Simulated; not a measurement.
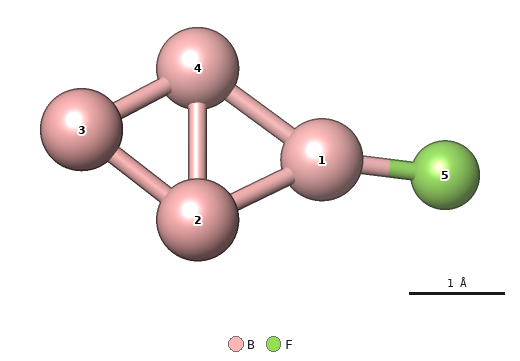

The structure as given in the input (ball-and-stick view, seen at a tilt; atoms are numbered from 1 in the order of the input). Bond lengths as drawn: B–B 1.55 to 1.72 Å and B–F 1.37 Å.

Single-point calculation, with input and output: B4F

The run: single-point calculation of B4F, multiplicity 2. Method and program: UKS PBE0-D4/def2-SVP.

The geometry comes from this level: PBE-D4/def2-SVPD.

## Log
```
Functional definition: PBE0
  name "PBE0"
  cite "Adamo & Barone, J. Chem. Phys. 110, 6158 (1999) doi:10.1063/1.478522"
  cite "Perdew, Burke & Ernzerhof, Phys. Rev. Lett. 77, 3865 (1996) doi:10.1103/PhysRevLett.77.3865"
  parent pbe
  parameter a = 0.25
  parameter kappa = 0.804
  parameter beta = 0.06672455060314922
  exchange = (1 - a)*pbe_x(kappa = kappa, mu = beta*pi^2/3) + a*exact_x
  correlation = pbe_c(beta = beta)
702 factors; integrals over basis functions are off by at most 7.2e-4 eV
mean field evaluation 1: about -5402.4129 eV, gradient 2.5e1 eV
mean field evaluation 2: about -5401.2071 eV, gradient 2.9e1 eV
mean field evaluation 4: about -5406.2298 eV, gradient 2.4e0 eV
mean field evaluation 8: about -5406.4573 eV, gradient 2.2e-1 eV
mean field evaluation 16: about -5406.4591 eV, gradient 6.9e-4 eV
mean field evaluation 32: about -5406.3378 eV, gradient 7.4e-1 eV
mean field -5406.45910375 eV, -198.6837074332 hartree, gradient 1.7e-5 eV, S^2 0.764624; 6 other end points of the search recorded, 0 dependent functions left out
reference -5406.45912563 eV, -198.6837082372 hartree; 15, 14 occupied and 55, 56 virtual orbitals, 702 factors
Total energy: -5406.54225558 eV, -198.6867632066 hartree
```

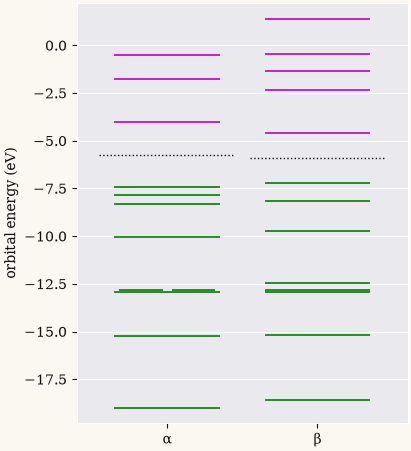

Orbital energies near the frontier for α and β spins; the dotted line parts filled from empty levels, and levels within 0.02 eV of each other stand side by side. α: highest filled −7.43 eV, lowest empty −4.03 eV, 3.40 eV apart; β: highest filled −7.20 eV, lowest empty −4.60 eV, 2.60 eV apart.

The run was set up as follows.

## Input file
```yaml
crystal:
  periodic: [false, false, false]
  atoms:
    - {symbol: B, position_ang: [0.730152, -0.186535, -0.301663]}
    - {symbol: B, position_ang: [-0.880546, -0.386433, -0.365417]}
    - {symbol: B, position_ang: [-1.670577, 0.426634, 0.690317]}
    - {symbol: B, position_ang: [-0.140308, 0.647348, 0.787064]}
    - {symbol: F, position_ang: [1.961277, -0.501024, -0.810302]}
basis:
  gaussian: {orbitals: def2-SVP}
magnetization: {spin_polarized: true, initial_magnetization: 1}
hamiltonian: {xc: pbe0, dispersion: d4}
output: {orbitals: {seedname: orbitals}}
```

Run as:
```bash
dft run in.yaml --threads 4 --pin off --events-out ev --progress --plain --max-ram 3916MiB
```

## Results in brief

```csv
quantity,value
outcome,converged
total energy,−5406.5423 eV
mean-field energy,−5406.4591 eV
dispersion energy,−0.0831 eV
⟨S²⟩,0.765
SCF solution under orbital rotations,stable
HOMO (either spin),−7.20 eV
LUMO (either spin),−4.60 eV
hardware,"4 threads of Arm Neoverse V1, 23 GiB of memory available, shared host"
wall time,1.6 s (CPU time 6 s)
peak memory,0.4 GiB
```
